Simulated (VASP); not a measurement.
# Density of states of HfO₂

HfO₂ in the cubic space group Fm3̄m; a = 5.049 Å. A PBE calculation by VASP (13 × 13 × 13 k-points). Projections count the spheres around the atoms, so they don't add up to the total; percentages are shares of the projected part. Zero is the top of the valence band.

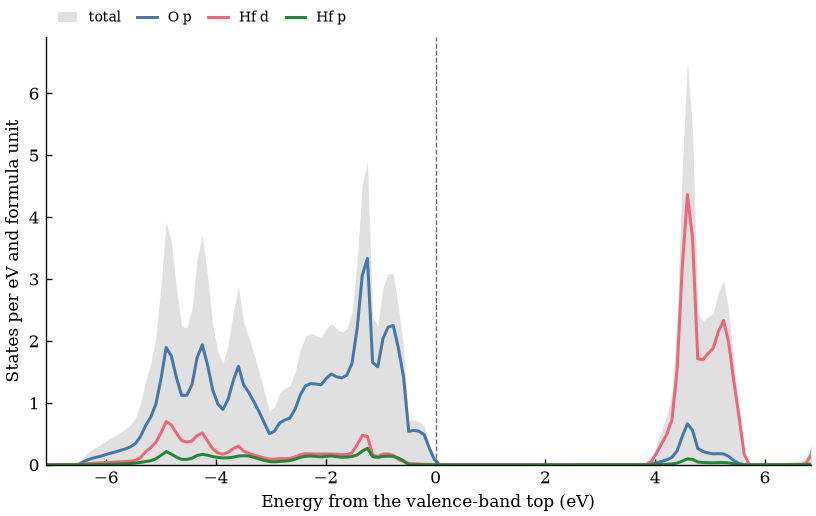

**Where in the plot is the highest peak of filled states, and what makes it?** Near −1.2 eV; mainly O p (83 %) with Hf d (10 %).

**Which shell makes up most of the top of the valence band?** Mostly O p (90 %), counted over the uppermost 1 eV.

**What are the lowest empty states made of?** Mainly Hf d (85 %) with O p (11 %), counted over 1.5 eV from the edge.

PBE as a rule gives too small a gap. The run has no spin–orbit coupling, which matters for Hf. The cell's volume is 4 % below the measured one. Pure HfO₂ takes this form only at high temperature.

The run (VASP, SCF and DOS, PBE+D3(BJ), HfO2, 3 atoms, k-mesh 13×13×13, cutoff 520 eV) took 37 s on 2 MPI ranks of Intel Xeon Platinum 8488C (Sapphire Rapids), shared host.
